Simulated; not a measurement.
## Phonon calculation of BaO

- system: BaO (P6₃/mmc, 4 atoms in the cell)
- method: DFT, PBEsol, PAW with the program's default frozen-core files, scalar-relativistic; harmonic phonons by finite displacements, no spin polarisation

The structure derives from a Materials Project entry. It belongs to a series of runs on one base structure; here: zone-centre phonons by PAW. Figures and captions count atoms from 1; the log counts them from 0 in places.

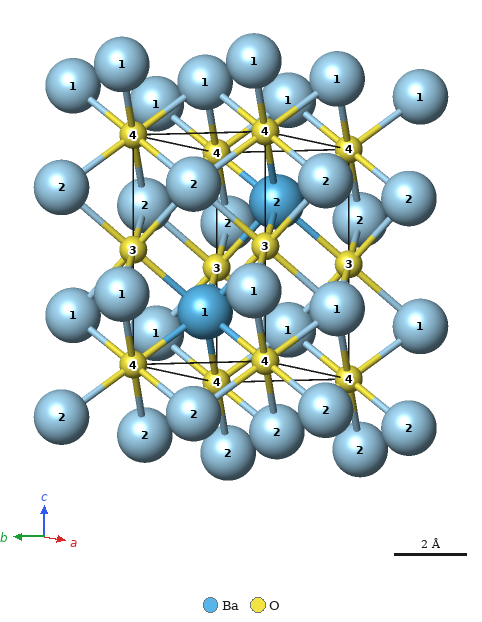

The structure (ball-and-stick view of the cell of the calculation, seen at an oblique angle; neighbours outside the cell are drawn fainter; atoms are numbered from 1 in the order of the input).

Input file:
```yaml
crystal:
  lattice:
    - [3.74645153764, 0.0, 0.0]
    - [-1.87322576882, 3.24452220564, 0.0]
    - [0.0, 0.0, 6.53814833979]
  atoms:
    - { symbol: Ba, position: [0.333333333333, 0.666666666667, 0.25] }
    - { symbol: Ba, position: [0.666666666667, 0.333333333333, 0.75] }
    - { symbol: O, position: [0.0, 0.0, 0.5] }
    - { symbol: O, position: [0.0, 0.0, 0.0] }
kpoints:
  mp_grid: { grid: [8, 8, 4] }
scf:
  occupations: { method: fixed }
hamiltonian:
  xc: pbesol
  pseudopotentials: { kind: paw }
phonons:
  supercell: [1, 1, 1]
```

Hardware: 1 thread of Arm Neoverse V1, 24 GiB of memory available, shared host.

Run as:
```bash
dft run input.yaml --threads 1 --pin off --max-ram 3072MiB --backend cpu --events-out ev --progress --plain --runs-dir out
```

Output:
```
Engine: dft, aarch64-unknown-linux-gnu
Pseudopotentials: kind: paw
Pseudopotential: Ba, paw, valence charge 10, recommended cutoff 420 eV (normal), Ba.paw
Pseudopotential: O, paw, valence charge 6, recommended cutoff 420 eV (normal), O.paw
Functional definition: PBEsol
  exchange = pbesol_x
  correlation = pbesol_c
Crystal: 4 atoms, lattice volume = 79.474 Å³
Basis set: ecut = 420 eV, 1581 PW (Γ), exchange–correlation on 54×54×90 points (8 copies of the dense FFT grid, shifted against one another)
Bands: 20, of which v1, the nominal top of the filled ones, is band 16 counted from 1 (15 counted from 0)
Symmetry: 24 space group operations
k-points: 30 of 256
Non-local potential: Ba, projectors of the file, l = 0: 3, l = 1: 2, l = 2: 2, l = 3: 2
Non-local potential: O, projectors of the file, l = 0: 2, l = 1: 2, l = 2: 1
PAW form: soft (Blöchl's): semilocal exchange-correlation on the pseudo side does not see the compensation charge
PAW frozen core: Ba, regenerated for the run's functional, and the local potential with it (the file was generated under x = pbe(κ = 0.804, μ = 0.2195149727645171), c = pbe(β = 0.06672455060314922))
PAW frozen core: O, regenerated for the run's functional, and the local potential with it (the file was generated under x = pbe(κ = 0.804, μ = 0.2195149727645171), c = pbe(β = 0.06672455060314922))
PAW one-centre angular grid: Ba, 194 points (default); XC on 64 Gauss nodes
PAW one-centre angular grid: O, 110 points (default); XC on 64 Gauss nodes
Initial density: superposition of atomic densities (neutral atoms: chi_scale 0, normalization atom), corrected by the library's trained network
Initial wavefunctions: pseudopotential atomic-orbital guess
Functional: x = pbesol(κ = 0.804, μ = 0.12345679012345678), c = pbesol(β = 0.046)
SCF iter   1: F=—  HF=-12852.190914 eV  |F-HF|=—  |Δ(HF+E_count)|=         —  Δρ=1.25e-2  dr2=1.14e-1  ethr=1.77e-3  ⟨swp⟩=4.3  Hψ=2863  notcnv=0  defer=49
preconditioner: auto → Resta (q_TF=auto, 2.344 Å⁻¹)  ε∞=4.4  [insulator: Δε(μ)=2.237 eV  Ē_g=11.917 eV  n_scr=22 (ndim 8)  ℏωp=22.0 eV  f_vac=0.000  ε∞_Penn≈4.4]
SCF iter   2: F=—  HF=-12852.170269 eV  |F-HF|=—  |Δ(HF+E_count)|=   2.06e-2  Δρ=5.49e-3  dr2=1.72e-2  ethr=3.55e-4  ⟨swp⟩=2.4  Hψ=1309  notcnv=0  defer=56
SCF iter   3: F=—  HF=-12852.166746 eV  |F-HF|=—  |Δ(HF+E_count)|=   3.52e-3  Δρ=1.25e-3  dr2=8.24e-4  ethr=5.37e-5  ⟨swp⟩=2.2  Hψ=862  notcnv=0  defer=58
SCF iter   4: F=—  HF=-12852.166781 eV  |F-HF|=—  |Δ(HF+E_count)|=   3.49e-5  Δρ=1.91e-4  dr2=2.09e-5  ethr=2.57e-6  ⟨swp⟩=3.0  Hψ=1140  notcnv=0  defer=60
SCF iter   5: F=—  HF=-12852.166791 eV  |F-HF|=—  |Δ(HF+E_count)|=   1.01e-5  Δρ=8.27e-5  dr2=5.40e-6  ethr=6.54e-8  ⟨swp⟩=2.2  Hψ=1021  notcnv=0  defer=6
SCF iter   6: F=—  HF=-12852.166790 eV  |F-HF|=—  |Δ(HF+E_count)|=   9.66e-7  Δρ=1.46e-5  dr2=1.96e-7  ethr=1.69e-8  ⟨swp⟩=2.0  Hψ=780  notcnv=0
SCF iter   7: F=—  HF=-12852.166791 eV  |F-HF|=—  |Δ(HF+E_count)|=   1.57e-7  Δρ=1.47e-6  dr2=1.68e-9  ethr=6.12e-10  ⟨swp⟩=2.3  Hψ=1036  notcnv=0
SCF iter   8: F=-12852.166791 eV  HF=-12852.166791 eV  |F-HF|=4.00e-11  |Δ(HF+E_count)|=   2.80e-9  Δρ=1.88e-7  dr2=3.32e-11  ethr=1.00e-12  ⟨swp⟩=5.3  Hψ=3509  notcnv=0
SCF 1 converged in 8 iterations: F = -12852.166791 eV  dr2 = 3.32e-11
  greatest PAW one-centre occupation: 0.955 electrons in one spin orbital (limit 2), on the Ba atom at site 1 (counted from 0), in its partial waves of l = 0
Symmetry: 2 space group operations
k-points: 78 of 256 (time reversal used)
Initial density: handed on by an earlier stage of this run
Initial wavefunctions: those handed on with the density
iter 1 solved again at ethr=5.28e-8 eV; its pass at ethr=3.10e-3 eV (dr2=1.69e-5 eV) is discarded
SCF iter   1: F=—  HF=-12852.166781 eV  |F-HF|=—  |Δ(HF+E_count)|=         —  Δρ=1.75e-4  dr2=1.00e-5  ethr=5.28e-8  ⟨swp⟩=2.0  Hψ=6788  notcnv=0  defer=101
preconditioner: auto → Resta (q_TF=auto, 2.344 Å⁻¹)  ε∞=4.4  [insulator: Δε(μ)=2.446 eV  Ē_g=11.997 eV  n_scr=22 (ndim 8)  ℏωp=22.0 eV  f_vac=0.000  ε∞_Penn≈4.4]
SCF iter   2: F=—  HF=-12852.166782 eV  |F-HF|=—  |Δ(HF+E_count)|=   3.91e-7  Δρ=8.08e-5  dr2=2.28e-6  ethr=3.14e-8  ⟨swp⟩=1.9  Hψ=2465  notcnv=0  defer=93
SCF iter   3: F=—  HF=-12852.166781 eV  |F-HF|=—  |Δ(HF+E_count)|=   1.36e-6  Δρ=1.13e-5  dr2=9.02e-8  ethr=7.12e-9  ⟨swp⟩=2.0  Hψ=2634  notcnv=0  defer=20
SCF iter   4: F=—  HF=-12852.166781 eV  |F-HF|=—  |Δ(HF+E_count)|=   1.51e-8  Δρ=4.38e-6  dr2=1.32e-8  ethr=2.82e-10  ⟨swp⟩=2.0  Hψ=2041  notcnv=0  defer=20
SCF iter   5: F=—  HF=-12852.166781 eV  |F-HF|=—  |Δ(HF+E_count)|=   1.77e-9  Δρ=1.90e-6  dr2=2.06e-9  ethr=4.12e-11  ⟨swp⟩=2.0  Hψ=2651  notcnv=0  defer=20
SCF iter   6: F=—  HF=-12852.166781 eV  |F-HF|=—  |Δ(HF+E_count)|=  1.60e-10  Δρ=5.60e-7  dr2=1.84e-10  ethr=6.43e-12  ⟨swp⟩=2.0  Hψ=2039  notcnv=0  defer=20
SCF iter   7: F=—  HF=-12852.166781 eV  |F-HF|=—  |Δ(HF+E_count)|=  6.55e-11  Δρ=4.21e-7  dr2=1.31e-10  ethr=1.00e-12  ⟨swp⟩=2.0  Hψ=2141  notcnv=0  defer=20
SCF iter   8: F=-12852.166781 eV  HF=-12852.166781 eV  |F-HF|=3.64e-12  |Δ(HF+E_count)|=  1.46e-11  Δρ=4.65e-8  dr2=1.36e-12  ethr=1.00e-12  ⟨swp⟩=4.9  Hψ=7701  notcnv=0
SCF 2 converged in 8 iterations: F = -12852.166781 eV  dr2 = 1.36e-12
  greatest PAW one-centre occupation: 0.955 electrons in one spin orbital (limit 2), on the Ba atom at site 0 (counted from 0), in its partial waves of l = 0
iter 1 solved again at ethr=4.21e-8 eV; its pass at ethr=3.10e-3 eV (dr2=1.35e-5 eV) is discarded
SCF iter   1: F=—  HF=-12852.166778 eV  |F-HF|=—  |Δ(HF+E_count)|=         —  Δρ=1.35e-4  dr2=2.17e-5  ethr=4.21e-8  ⟨swp⟩=3.0  Hψ=8275  notcnv=0  defer=156
preconditioner: auto → Resta (q_TF=auto, 2.344 Å⁻¹)  ε∞=4.4  [insulator: Δε(μ)=2.445 eV  Ē_g=11.997 eV  n_scr=22 (ndim 8)  ℏωp=22.0 eV  f_vac=0.000  ε∞_Penn≈4.4]
SCF iter   2: F=—  HF=-12852.166777 eV  |F-HF|=—  |Δ(HF+E_count)|=   7.64e-7  Δρ=8.25e-5  dr2=4.49e-6  ethr=4.21e-8  ⟨swp⟩=2.6  Hψ=2595  notcnv=0  defer=87
SCF iter   3: F=—  HF=-12852.166777 eV  |F-HF|=—  |Δ(HF+E_count)|=   3.24e-7  Δρ=3.42e-5  dr2=1.45e-6  ethr=1.40e-8  ⟨swp⟩=2.0  Hψ=2063  notcnv=0  defer=19
SCF iter   4: F=—  HF=-12852.166777 eV  |F-HF|=—  |Δ(HF+E_count)|=   3.29e-7  Δρ=1.00e-5  dr2=1.27e-7  ethr=4.54e-9  ⟨swp⟩=2.5  Hψ=2495  notcnv=0
SCF iter   5: F=—  HF=-12852.166777 eV  |F-HF|=—  |Δ(HF+E_count)|=   1.68e-8  Δρ=1.50e-6  dr2=2.92e-9  ethr=3.97e-10  ⟨swp⟩=2.4  Hψ=2503  notcnv=0
SCF iter   6: F=—  HF=-12852.166777 eV  |F-HF|=—  |Δ(HF+E_count)|=  2.51e-10  Δρ=2.74e-7  dr2=6.53e-11  ethr=9.11e-12  ⟨swp⟩=2.2  Hψ=2549  notcnv=0
SCF iter   7: F=—  HF=-12852.166777 eV  |F-HF|=—  |Δ(HF+E_count)|=  3.27e-11  Δρ=3.68e-7  dr2=9.38e-11  ethr=1.00e-12  ⟨swp⟩=6.0  Hψ=8049  notcnv=0
SCF iter   8: F=-12852.166777 eV  HF=-12852.166777 eV  |F-HF|=1.82e-12  |Δ(HF+E_count)|=  2.00e-11  Δρ=2.45e-8  dr2=4.96e-13  ethr=1.00e-12  ⟨swp⟩=4.5  Hψ=7596  notcnv=0
SCF 3 converged in 8 iterations: F = -12852.166777 eV  dr2 = 4.96e-13
iter 1 solved again at ethr=1.64e-12 eV; its pass at ethr=3.10e-3 eV (dr2=5.24e-10 eV) is discarded
SCF iter   1: F=—  HF=-12852.166774 eV  |F-HF|=—  |Δ(HF+E_count)|=         —  Δρ=1.12e-6  dr2=4.52e-10  ethr=1.64e-12  ⟨swp⟩=3.4  Hψ=8386  notcnv=0  defer=99
preconditioner: auto → Resta (q_TF=auto, 2.344 Å⁻¹)  ε∞=4.4  [insulator: Δε(μ)=2.444 eV  Ē_g=11.997 eV  n_scr=22 (ndim 8)  ℏωp=22.0 eV  f_vac=0.000  ε∞_Penn≈4.4]
SCF iter   2: F=—  HF=-12852.166777 eV  |F-HF|=—  |Δ(HF+E_count)|=   2.53e-6  Δρ=7.47e-7  dr2=3.21e-10  ethr=1.41e-12  ⟨swp⟩=2.0  Hψ=2810  notcnv=0  defer=99
SCF iter   3: F=—  HF=-12852.166777 eV  |F-HF|=—  |Δ(HF+E_count)|=    0.00e0  Δρ=3.89e-7  dr2=6.83e-11  ethr=1.00e-12  ⟨swp⟩=2.0  Hψ=2011  notcnv=0  defer=99
SCF iter   4: F=—  HF=-12852.166777 eV  |F-HF|=—  |Δ(HF+E_count)|=  5.09e-11  Δρ=1.29e-7  dr2=1.28e-11  ethr=1.00e-12  ⟨swp⟩=1.0  Hψ=1560  notcnv=0  defer=99
SCF iter   5: F=-12852.166777 eV  HF=-12852.166777 eV  |F-HF|=0.00e0  |Δ(HF+E_count)|=  7.28e-12  Δρ=1.13e-7  dr2=4.32e-12  ethr=1.00e-12  ⟨swp⟩=5.0  Hψ=6810  notcnv=0
SCF 4 converged in 5 iterations: F = -12852.166777 eV  dr2 = 4.32e-12
SCF converged after 8 iterations
Free energy (F): -12852.166791 eV
Harris-Foulkes:  -12852.166791 eV  (|F-HF|=4.00e-11)
Internal energy: -12852.166791 eV  (E = F + TS)
E sigma→0 (E₀):  -12852.166791 eV
Fermi energy:    9.228408 eV
--- Per-component energies (eV) ---
  E_band       = -6.858928
  E_kinetic    = 690.448702
  E_local      = -1069.780310  (includes V_loc(G=0)·N_el)
  E_nonlocal   = 213.695889
  E_hartree    = 383.453920
  E_xc         = -483.728988
  E_vxc        = -463.913572  (∫ρ·V_xc dr)
  E_paw        = -10584.831490  (= ΣΔE_a)
  E_vpaw       = -144.222326  (= ΣTr[D̂ρ^β])
  E_aug_tail   = 0.004764  (compensation charges beyond the density's cutoff)
  E_ewald      = -2001.802720
  E_core_change = 0.373442  (= ΣΔE_core)
  E_smearing   = -0.000000  (= −TS)
  E_closure    = -0.000000  (closes the sum)
  Σ components = -12852.166791   (vs F -12852.166791, Δ=0.00e0)
--- Forces (eV/Å), atoms counted from 1 ---
  atom   1  Ba    -0.00000000    -0.00000000     0.00000000
  atom   2  Ba     0.00000000     0.00000000     0.00000000
  atom   3  O      0.00000000     0.00000000     0.00000000
  atom   4  O      0.00000000     0.00000000     0.00000000
  max |Σ_I F_I| component: 1.01e-18 eV/Å
--- Band table (eV; the first three rows and the last of 30) ---
  k-point 0: bands = ["-16.4829", "-16.1989", "-6.6762", "-5.7839", "-0.9092", "-0.8478", "-0.8478", "-0.7947", "-0.7615", "-0.7615", "7.0170", "8.2005", "8.2005", "8.2537", "8.2537", "9.2195", "12.5546", "13.0628", "13.4145", "14.5546"]
  k-point 1: bands = ["-16.4434", "-16.2426", "-6.5455", "-5.9142", "-0.9051", "-0.8349", "-0.8349", "-0.8229", "-0.7739", "-0.7739", "7.2635", "8.1918", "8.1918", "8.2297", "8.2297", "8.7659", "13.0087", "13.1672", "13.7176", "14.8134"]
  k-point 2: bands = ["-16.3451", "-16.3451", "-6.2297", "-6.2297", "-0.8758", "-0.8758", "-0.8041", "-0.8041", "-0.8041", "-0.8041", "7.9278", "7.9278", "8.1948", "8.1948", "8.1948", "8.1948", "13.3270", "13.3270", "14.9852", "14.9852"]
  k-point 29: bands = ["-16.0442", "-16.0442", "-6.3308", "-6.3308", "-2.2656", "-2.2656", "-1.3564", "-1.3564", "-1.0731", "-1.0731", "7.3224", "7.3224", "8.3252", "8.3252", "9.1731", "9.1731", "13.7346", "13.7346", "14.8355", "14.8355"]
--- Phonons: 3 displaced members + reference (amplitude 0.0025 Å, Σ member SCF iterations 21) ---
  symmetry images taken by strict's conditions (phonons.symmetry_images: auto; settled by no image being taken that strict refuses)
  ASR residual: 9.613e-5 → 0.000e0 eV/Å²; symmetrization residual: 6.824e-6 eV/Å²
  largest component of a force at the reference: 1.7e-18 eV/Å
  ASR residual per site (eV/Å²): 2.24e-5 2.24e-5 9.61e-5 9.61e-5
  Γ frequencies (cm⁻¹): 0.00 0.00 0.00 80.95 80.95 135.12 157.87 157.87 170.92 207.63 207.63 427.15
  density of states and harmonic sums: on the 19×19×10 q-mesh, interpolated from the force constants of a 1×1×1 supercell (no non-analytic term)
  largest difference from the sums on the solved wave vectors: F 6.06e-1 eV, S 8.64e-4 and C_V 2.58e-4 eV/K
  zero-point energy: 0.113320 eV/cell   skipped modes (ω ≤ 0): 3   left out of the sums: 6.93e-5 of the cell's modes: C_V's classical limit lies that fraction below 3 k_B per atom; for a crystal, a wire or a layer, F and S can be off by more, and a phonons.interpolated_qmesh denser along its periods is the remedy for the sampling
```

Summary:

```csv
quantity,value
outcome,converged
space group (tolerance 0.01 Å),P6₃/mmc (194)
electrons treated,32
free energy,−12852.1668 eV
Fermi energy,9.228 eV
gap on the k-point mesh,2.45 eV
largest force (length of the vector),under 0.001 eV/Å
wall time,38 s
peak memory,0.38 GiB
```
